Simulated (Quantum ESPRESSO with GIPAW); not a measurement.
# AlN: NMR parameters from first principles

Aim: the magnetic shielding of every site in AlN.

Main program and level: Quantum ESPRESSO with GIPAW 8.0dev (patched build); DFT, PBEsol, plane-wave PAW (pslibrary 1.0.0 recipes), scalar-relativistic, GIPAW; a patched development version of the program.

### Step 1. The starting structure

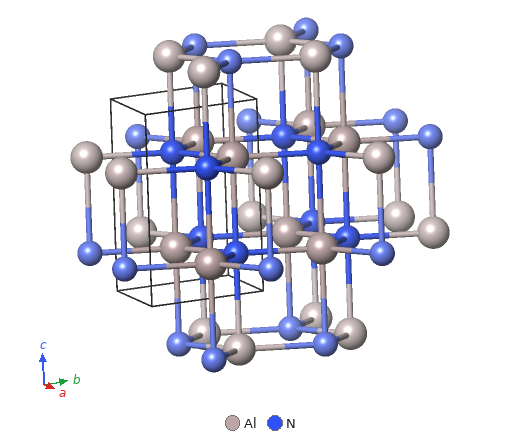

Start, viewed slightly off an axis; aluminium light grey, nitrogen blue. 2×2×1 cells are drawn. Some periodic images of atoms are drawn too.

The cell is a computed entry of the Materials Project; it need not be the form that is stable at ambient conditions.

### Step 2. The SCF step

The shielding is a linear response of the occupied states, which this run provides. It is converged far beyond what an energy needs, since the response uses the wavefunctions themselves. No empty states are asked for: the response is solved without them. The mesh has a spacing of 0.28 Å⁻¹ at most. The PAW files were made with ld1.x from the pslibrary 1.0.0 recipes, with GIPAW reconstruction switched on.

File scf.in:

```
&control
  calculation = 'scf'
  prefix = 'x'
  outdir = './tmp/'
  pseudo_dir = './'
/
&system
  ibrav = 0
  nat = 4
  ntyp = 2
  ecutwfc = 55
  ecutrho = 340
  nbnd = 8
/
&electrons
  conv_thr = 1.0d-10
  mixing_beta = 0.7
  electron_maxstep = 100
/
ATOMIC_SPECIES
  Al 26.982 Al.pbesol-n-kjpaw_psl.1.0.0-gipaw.UPF
  N 14.007 N.pbesol-n-kjpaw_psl.1.0.0-gipaw.UPF
CELL_PARAMETERS angstrom
  3.31211574 0.00000000 0.00000000
  -1.65605787 2.86837637 0.00000000
  0.00000000 0.00000000 4.18756300
ATOMIC_POSITIONS crystal
  Al 0.66666667 0.33333333 0.25000000
  Al 0.33333333 0.66666667 0.75000000
  N 0.66666667 0.33333333 0.75000000
  N 0.33333333 0.66666667 0.25000000
K_POINTS automatic
  8 8 6 1 1 1
```

Run with:

```sh
$ mpirun -np 4 pw.x -nk 4 -in scf.in > scf.out
```

The log of the run:

```text
[...]
as large as its charge; the limit is 4.5
     Functions over the limit replaced by smooth ones with the moment of the charge, as mend_augmentation asks: 2
     This moves results (see INPUT_PW). Waves and levels in the save fit builds from 8.0dev_s219 on
     using ibrav=0 with symmetry is DISCOURAGED, use correct ibrav instead

     bravais-lattice index     =            0
     lattice parameter (alat)  =       6.2590  a.u.
     unit-cell volume          =     268.4724 (a.u.)^3
     number of atoms/cell      =            4
     number of atomic types    =            2
     number of electrons       =        16.00
     number of Kohn-Sham states=            8
     kinetic-energy cutoff     =      55.0000  Ry
     charge density cutoff     =     340.0000  Ry
     scf convergence threshold =      1.0E-10
     mixing beta               =       0.7000
     number of iterations used =            8  plain     mixing
     Exchange-correlation= SLA-PW-PSX-PSC
                           (   1   4  10   8   0   0   0)
[...]
Al                3.00    26.98200     Al( 1.00)
     N                 5.00    14.00700     N ( 1.00)

     24 Sym. Ops., with inversion, found (12 have fractional translation)
[...]
number of k points=    60
[...]
Dense  grid:    28475 G-vectors     FFT dimensions: (  40,  40,  48)

     Smooth grid:    14803 G-vectors     FFT dimensions: (  30,  30,  40)

     Check: negative core charge=   -0.000002

     Initial potential from superposition of free atoms

     starting charge      15.9956, renormalised to      16.0000
     Starting wfcs are   16 randomized atomic wfcs

     Self-consistent Calculation

     iteration #  1     ecut=    55.00 Ry     beta= 0.70
     Davidson diagonalization with overlap
     ethr =  1.00E-02,  avg # of iterations =  2.0

     total energy              =    -132.55335109 Ry
     estimated scf accuracy    <       1.09047905 Ry

     iteration #  2     ecut=    55.00 Ry     beta= 0.70
     Davidson diagonalization with overlap
     ethr =  6.82E-03,  avg # of iterations =  2.1

     total energy              =    -132.93206480 Ry
     estimated scf accuracy    <       0.69056651 Ry

     iteration #  3     ecut=    55.00 Ry     beta= 0.70
     Davidson diagonalization with overlap
     ethr =  4.32E-03,  avg # of iterations =  2.0

     total energy              =    -133.02585175 Ry
     estimated scf accuracy    <       0.01414530 Ry

[...]
total energy              =    -133.03682490 Ry
[...]
iteration # 15     ecut=    55.00 Ry     beta= 0.70
     Davidson diagonalization with overlap
     ethr =  1.16E-12,  avg # of iterations =  1.0

     total energy              =    -133.03682490 Ry
     estimated scf accuracy    <          1.8E-10 Ry

     iteration # 16     ecut=    55.00 Ry     beta= 0.70
     Davidson diagonalization with overlap
     ethr =  1.12E-12,  avg # of iterations =  2.0

     End of self-consistent calculation
     [one-electron energies left out]

!    total energy              =    -133.03682490 Ry
     total all-electron energy =     -1188.020509 Ry
     estimated scf accuracy    <          3.3E-13 Ry

     The total energy is the sum of the following terms:
     one-electron contribution =      -0.16638737 Ry
     hartree contribution      =      11.12909162 Ry
     xc contribution           =     -17.01501398 Ry
     ewald contribution        =     -44.35898088 Ry
     one-center paw contrib.   =     -82.62553430 Ry

     convergence has been achieved in  16 iterations
[...]
JOB DONE.
```

The job ended after 22 s (4 MPI ranks of Arm Neoverse N1, shared host; peak memory 0.54 GiB; 89 s of CPU time).

It converged in 16 cycles to an estimated accuracy of 3e-13 Ry, on 60 irreducible k-points.

### Step 3. GIPAW: job nmr

The job finds the current that a weak uniform field induces (applied as a long wave, q_gipaw) and the field that this current makes at each nucleus. On atoms with p or d valence electrons much of the paramagnetic part arises close to the nucleus, where the PAW partial waves rebuild the true states. pawproj makes the reconstruction use the PAW data sets' own projectors.

File nmr.in:

```
&inputgipaw
  job = 'nmr'
  prefix = 'x'
  tmp_dir = './tmp/'
  restart_mode = 'from_scratch'
  verbosity = 'low'
  q_gipaw = 0.01
  spline_ps = .true.
  conv_threshold = 1.0d-11
  use_nmr_macroscopic_shape = .false.
  pawproj(1) = .true.
  pawproj(2) = .true.
/
```

Run with:

```sh
$ mpirun -np 4 gipaw.x -in nmr.in > nmr.out
```

The log of the run:

```text
[banner, memory and clock lines left out]
[a note of our patched build left out]

     Parallelizing q-star over 1 images

     IMPORTANT: XC functional enforced from input :
     Exchange-correlation= PBESOL
                           (   1   4  10   8   0   0   0)
     Any further DFT definition will be discarded
     Please, verify this is what you really want

     In N.pbesol-n-kjpaw_psl.1.0.0-gipaw.UPF the largest augmentation function (projectors 1 and 4, L = 1) is 9.4 times
     as large as its charge; the limit is 4.5
     Functions over the limit replaced by smooth ones with the moment of the charge, as in the saved run: 2

     Check: negative core charge=   -0.000002
[...]
WARNING: some symmetry operations do not permute x, y and z, so the susceptibility and the shape term are
     wrong: all shieldings move alike (in wurtzite BN nosym gave 13 and 6 ppm more at 3 and 6 points an axis).
     Run pw.x with nosym, and raise the mesh until the susceptibility stays

     alpha_pv=     32.9098 eV

     spline_ps is .false., expect some extrapolation errors

     q-space interpolation up to    66.00 Rydberg

     GIPAW job: nmr
     NMR macroscopic correction: no
[...]
Computing the magnetic susceptibility     isolve=0    ethr=  0.1000E-10
     Starting from scratch
     k-point #    1 of    60      pool #  1    cpu time:       1.2
[...]
End of magnetic susceptibility calculation

     f-sum rule (1st term):
           -15.7150          0.0000          0.0000
             0.0000        -15.7150          0.0000
            -0.0000         -0.0000        -15.7012

     f-sum rule (2nd term):
            -0.2297          0.0000          0.0000
             0.0000         -0.2297          0.0000
             0.0000          0.0000         -0.2420

     f-sum rule (should be   -15.9444):
           -15.9447          0.0000          0.0000
             0.0000        -15.9447          0.0000
            -0.0000         -0.0000        -15.9432

[... susceptibilities left out ...]
     Contributions to the NMR chemical shifts: -------------------------------

     Macroscopic shape contribution in ppm:                    0.00
             0.0000          0.0000          0.0000
             0.0000          0.0000          0.0000
             0.0000          0.0000          0.0000

     Core contribution in ppm:

     Atom  1  Al  pos: (  0.500000  0.288675  0.316079)  core sigma:         765.91
     Atom  2  Al  pos: ( -0.000000  0.577350  0.948237)  core sigma:         765.91
     Atom  3  N   pos: (  0.500000  0.288675  0.948237)  core sigma:         235.22
     Atom  4  N   pos: ( -0.000000  0.577350  0.316079)  core sigma:         235.22

     Bare contribution in ppm:

     Atom  1  Al  pos: (  0.500000  0.288675  0.316079)  bare sigma:         -19.61
[...]
Atom  2  Al  pos: ( -0.000000  0.577350  0.948237)  bare sigma:         -19.61
[...]
Atom  3  N   pos: (  0.500000  0.288675  0.948237)  bare sigma:          -4.12
[...]
Atom  4  N   pos: ( -0.000000  0.577350  0.316079)  bare sigma:          -4.12
[...]
Diamagnetic contribution in ppm:

     Atom  1  Al  pos: (  0.500000  0.288675  0.316079)  dia sigma:           2.30
[...]
Atom  2  Al  pos: ( -0.000000  0.577350  0.948237)  dia sigma:           2.30
[...]
Atom  3  N   pos: (  0.500000  0.288675  0.948237)  dia sigma:           6.78
[...]
Atom  4  N   pos: ( -0.000000  0.577350  0.316079)  dia sigma:           6.78
[...]
Paramagnetic contribution in ppm:

     Atom  1  Al  pos: (  0.500000  0.288675  0.316079)  para sigma:        -246.67
[...]
Atom  2  Al  pos: ( -0.000000  0.577350  0.948237)  para sigma:        -246.67
[...]
Atom  3  N   pos: (  0.500000  0.288675  0.948237)  para sigma:         -93.87
[...]
Atom  4  N   pos: ( -0.000000  0.577350  0.316079)  para sigma:         -93.87
[...]
Paramagnetic US occ-occ contribution in ppm:

     Atom  1  Al  pos: (  0.500000  0.288675  0.316079)  para_oo sigma:          -1.08
[...]
Atom  2  Al  pos: ( -0.000000  0.577350  0.948237)  para_oo sigma:          -1.08
[...]
Atom  3  N   pos: (  0.500000  0.288675  0.948237)  para_oo sigma:          -0.49
[...]
Atom  4  N   pos: ( -0.000000  0.577350  0.316079)  para_oo sigma:          -0.49
[...]
Paramagnetic US L_R Q_R contribution in ppm:

     Atom  1  Al  pos: (  0.500000  0.288675  0.316079)  para_lq sigma:           3.10
[...]
Atom  2  Al  pos: ( -0.000000  0.577350  0.948237)  para_lq sigma:           3.10
[...]
Atom  3  N   pos: (  0.500000  0.288675  0.948237)  para_lq sigma:         -52.07
[...]
Atom  4  N   pos: ( -0.000000  0.577350  0.316079)  para_lq sigma:         -52.07
[...]
Total NMR chemical shifts in ppm: ---------------------------------------
     (adopting the Simpson convention for anisotropy and asymmetry)-----------

     Atom  1  Al  pos: (  0.500000  0.288675  0.316079)  Total sigma:         503.96
           554.0784          0.0000         -0.0000
             0.0000        554.0784          0.0000
            -0.0000          0.0000        403.7125

     Al      1    anisotropy:   -150.37    eta:    0.0000
[...]
Atom  2  Al  pos: ( -0.000000  0.577350  0.948237)  Total sigma:         503.96
[... its tensor is left out ...]
     Atom  3  N   pos: (  0.500000  0.288675  0.948237)  Total sigma:          91.45
            89.9674         -0.0000          0.0000
            -0.0000         89.9674          0.0000
             0.0000          0.0000         94.4188

     N       3    anisotropy:      4.45    eta:    0.0000
[...]
Atom  4  N   pos: ( -0.000000  0.577350  0.316079)  Total sigma:          91.45
[... its tensor is left out ...]
```

Wall time 2.7 min (4 MPI ranks); peak memory 0.27 GiB.

The f-sum rule is met to 0.0012 of 15.9 (0.008 %). Converged shieldings require that this miss be small, but a small miss does not prove them. gipaw.x warns that with these symmetry operations the susceptibility and the shape term are unreliable; the other terms are not touched. This build smooths some augmentation functions of the files as it reads them, which, it says, moves results; by how much was not measured here.

From the symmetric part of each tensor, with principal values σ11 ≤ σ22 ≤ σ33: σ_iso is their mean, the span is σ33 − σ11 and the skew 3(σ_iso − σ22)/span. (gipaw.x prints an anisotropy in another convention.)

| site | atom no. | atoms in cell | σ_iso (ppm) | span (ppm) | skew |
| --- | --- | --- | --- | --- | --- |
| Al | 1 | 2 | 504.0 | 150.4 | -1.00 |
| N | 3 | 2 | 91.5 | 4.5 | 1.00 |

The macroscopic shape term is switched off. For a spherical sample the valence susceptibility of this run would add about 8 ppm to every site, a rough estimate, since the susceptibility converges slowly and lacks part of the PAW terms, above all in hexagonal and trigonal cells. Differences within the crystal don't depend on it, but shieldings of different compounds can't be compared to better than a few ppm without it.

An axis of order three or more runs through Al and N, so two principal values coincide and the skew is ±1. In this run the largest span is that of Al (site symmetry -6m2), with principal values 403.7, 554.1 and 554.1 ppm.

27Al also has a quadrupolar coupling here. It is not given: on PAW files the efg job of this gipaw.x leaves out the augmentation charge of neighbouring atoms and can miss by tens of per cent.

### Step 4. Sites, surroundings and shifts

Covalently bonded atoms count as neighbours within 1.18 times the sum of their radii. Otherwise a cation's neighbours lie within 1.2 times its shortest bond (1.3 for large cations, each anion's radius taken off where they differ), and an anion's are the cations that count it.

| site | atom no. | atoms in cell | surroundings | bonds (Å) | σ_iso (ppm) |
| --- | --- | --- | --- | --- | --- |
| Al | 1 | 2 | AlN5 | 1.91 to 2.09 | 504.0 |
| N | 3 | 2 | bound to Al5 | 1.91 to 2.09 | 91.5 |

### Step 5. Cost against result

Each row names what was changed: another mesh tests the sampling of the zone; another functional shows how far the paramagnetic term hangs on the exchange-correlation form; another cutoff tests the basis.

Changes of σ_iso (ppm) against the run above (PBEsol, cutoffs 55 and 340 Ry, mesh 8×8×6, 12 min). Times are CPU times of pw.x and gipaw.x together, on 4 MPI ranks of Arm Neoverse N1, shared host; on a shared host they are rough.

| run | CPU time | f-sum miss | Al | N |
| --- | --- | --- | --- | --- |
| mesh 10×10×7 | 23 min | 6.0e-4 | -0.0 | -0.2 |
| PBE | 12 min | 1.0e-3 | +2.1 | +6.2 |
| cutoffs 45 and 340 Ry | 11 min | 0.0030 | +0.0 | -0.2 |

The largest move is +6.2 ppm, on N, from PBE.

### Step 6. A bad input

For contrast, the same job on a spoilt input.

Changes to scf.in since step 2:

```diff
@@ -17,3 +17,3 @@
   mixing_beta = 0.7
-  electron_maxstep = 100
+  electron_maxstep = 5
 /
```

Run with:

```sh
$ mpirun -np 4 pw.x -nk 4 -in scf.in > scf.out
```

The log of the run:

```text
[banner, memory and clock lines left out]
[...]
as large as its charge; the limit is 4.5
     Functions over the limit replaced by smooth ones with the moment of the charge, as mend_augmentation asks: 2
     This moves results (see INPUT_PW). Waves and levels in the save fit builds from 8.0dev_s219 on
     using ibrav=0 with symmetry is DISCOURAGED, use correct ibrav instead

     bravais-lattice index     =            0
     lattice parameter (alat)  =       6.2590  a.u.
     unit-cell volume          =     268.4724 (a.u.)^3
     number of atoms/cell      =            4
     number of atomic types    =            2
     number of electrons       =        16.00
     number of Kohn-Sham states=            8
     kinetic-energy cutoff     =      55.0000  Ry
     charge density cutoff     =     340.0000  Ry
     scf convergence threshold =      1.0E-10
     mixing beta               =       0.7000
     number of iterations used =            8  plain     mixing
     Exchange-correlation= SLA-PW-PSX-PSC
[...]
total energy              =    -132.55335109 Ry
     estimated scf accuracy    <       1.09047905 Ry

     iteration #  2     ecut=    55.00 Ry     beta= 0.70
     Davidson diagonalization with overlap
     ethr =  6.82E-03,  avg # of iterations =  2.1

     total energy              =    -132.93206480 Ry
     estimated scf accuracy    <       0.69056651 Ry

     iteration #  3     ecut=    55.00 Ry     beta= 0.70
     Davidson diagonalization with overlap
     ethr =  4.32E-03,  avg # of iterations =  2.0

     total energy              =    -133.02585175 Ry
     estimated scf accuracy    <       0.01414530 Ry

     iteration #  4     ecut=    55.00 Ry     beta= 0.70
     Davidson diagonalization with overlap
     ethr =  8.84E-05,  avg # of iterations =  3.7

     total energy              =    -133.03661112 Ry
     estimated scf accuracy    <       0.01656403 Ry

     iteration #  5     ecut=    55.00 Ry     beta= 0.70
     Davidson diagonalization with overlap
     ethr =  8.84E-05,  avg # of iterations =  1.3

     total energy              =    -133.03673800 Ry
     estimated scf accuracy    <       0.00372680 Ry

     End of self-consistent calculation

     convergence NOT achieved after   5 iterations: stopping

     XML data file, charge density
```

Wall time 8.8 s (4 MPI ranks); peak memory 0.31 GiB.

The SCF did not converge, so no response was computed. The fault: too few SCF iterations. 

### Step 7. What came out

| Quantity | Value |
| --- | --- |
| 27Al shielding without shape term | 504.0 ppm |
| 15N shielding without shape term | 91.5 ppm |

27Al has one site (AlN5), with isotropic shielding 504.0 ppm (shape term left out). A shift needs a reference, δ = σ_ref − σ, fixed on measured compounds; for 27Al of this kind at this level too few were at hand, or they scattered too widely about a line, so none is given. Going to mesh 10×10×7 changes no isotropic shielding by more than 0.17 ppm, so the main run is converged in that respect. A higher cutoff was not carried through on these files. The largest change with the functional is 6.2 ppm in absolute shielding; part of that drops out once each functional has its own reference line. This build of gipaw.x prints that it is not audited and that its numbers are no references by themselves. It also reports spline_ps as false although the input sets it; why was not traced.

[Banner, clock, file and message-heading lines were taken out of the pw.x and gipaw.x logs.]

[Logs are printed without paths, hosts, clocks, repeated set-up lines and the standing remarks that a program may print on its own settings, such as how far it seeks lower states.]

[Hosts, paths, dates, database ids (printed as entryN), source tags and the programs' standing remarks are cut or masked in the printed files.]

[Where no reference line passes its bar on scatter, no shift is given, so a measured shift of this compound may stand uncompared.]
